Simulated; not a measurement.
BSiH4OF: single-point calculation

BSiH4OF, computed with RKS r2SCAN-D4/def2-TZVPP.

The geometry comes from this level: PBE0-D4/def2-TZVP.

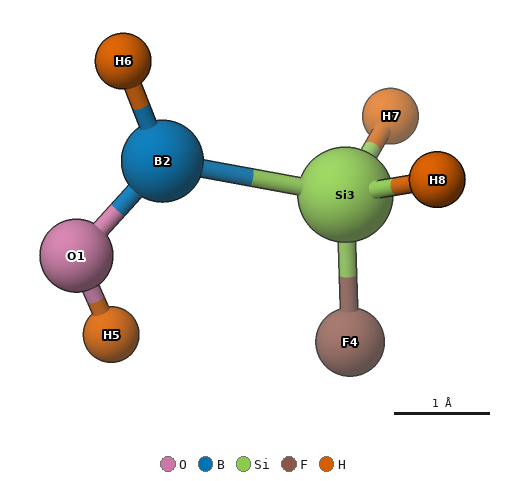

*The structure as given in the input (ball-and-stick view, seen at a tilt; atoms are numbered from 1 in the order of the input).*

Bond lengths as drawn: B–H 1.20 Å, B–O 1.35 Å, B–Si 2.03 Å, F–Si 1.62 Å, H–O 0.96 Å and H–Si 1.49 Å.

**The input**
```yaml
crystal:
  periodic: [false, false, false]
  atoms:
    - {symbol: O, position_ang: [-1.317913, 0.908995, 0.361276]}
    - {symbol: B, position_ang: [-0.076888, 0.500795, 0.695371]}
    - {symbol: Si, position_ang: [0.788517, -1.005763, -0.349079]}
    - {symbol: F, position_ang: [-0.296155, -1.441708, -1.470089]}
    - {symbol: H, position_ang: [-1.701847, 0.426273, -0.378784]}
    - {symbol: H, position_ang: [0.439316, 1.075573, 1.612800]}
    - {symbol: H, position_ang: [2.032041, -0.606230, -1.062051]}
    - {symbol: H, position_ang: [1.091457, -2.209567, 0.471537]}
basis:
  gaussian: {orbitals: def2-TZVPP}
hamiltonian: {xc: r2scan, dispersion: d4}
```

Hardware: 2 threads of Arm Neoverse V1, 23 GiB of memory available, shared host.

Run as:
```bash
dft run in.yaml --threads 2 --pin off --events-out ev --progress --plain --max-ram 4352MiB
```

**Output**
```
Functional definition: r2SCAN
  name "r2SCAN"
  cite "Furness, Kaplan, Ning, Perdew & Sun, J. Phys. Chem. Lett. 11, 8208 (2020) doi:10.1021/acs.jpclett.0c02405"
  cite "Furness, Kaplan, Ning, Perdew & Sun, J. Phys. Chem. Lett. 11, 9248 (2020) doi:10.1021/acs.jpclett.0c03077"
  parent r2scan
  parameter k0 = 0.174
  parameter k1 = 0.065
  parameter a1 = 4.9479
  exchange = r2scan_x(k0 = k0, k1 = k1, a1 = a1)
  correlation = r2scan_c
1000 factors; their error is unknown
mean field evaluation 1: about -13379.2139 eV, gradient 5.9e1 eV
mean field evaluation 2: about -13361.1591 eV, gradient 1.1e2 eV
mean field evaluation 4: about -13384.6228 eV, gradient 5.9e0 eV
mean field evaluation 8: about -13384.6819 eV, gradient 1.8e-1 eV
mean field evaluation 16: about -13384.6590 eV, gradient 5.0e-5 eV
mean field -13384.65902632 eV, -491.8771467696 hartree, gradient 5.0e-5 eV, S^2 0.000000; 0 other end points of the search recorded, 0 dependent functions left out
reference -13384.65903853 eV, -491.8771472182 hartree; 20, 20 occupied and 171, 171 virtual orbitals, 1000 factors
Total energy: -13384.68845963 eV, -491.8782284239 hartree
```

**Summary**

| quantity | value |
| --- | --- |
| outcome | converged |
| total energy | −13384.6885 eV |
| mean-field energy | −13384.6590 eV |
| dispersion energy | −0.0294 eV |
| SCF solution under orbital rotations | stable |
| wall time | 4.2 s (CPU time 8 s) |
| peak memory | 0.21 GiB |
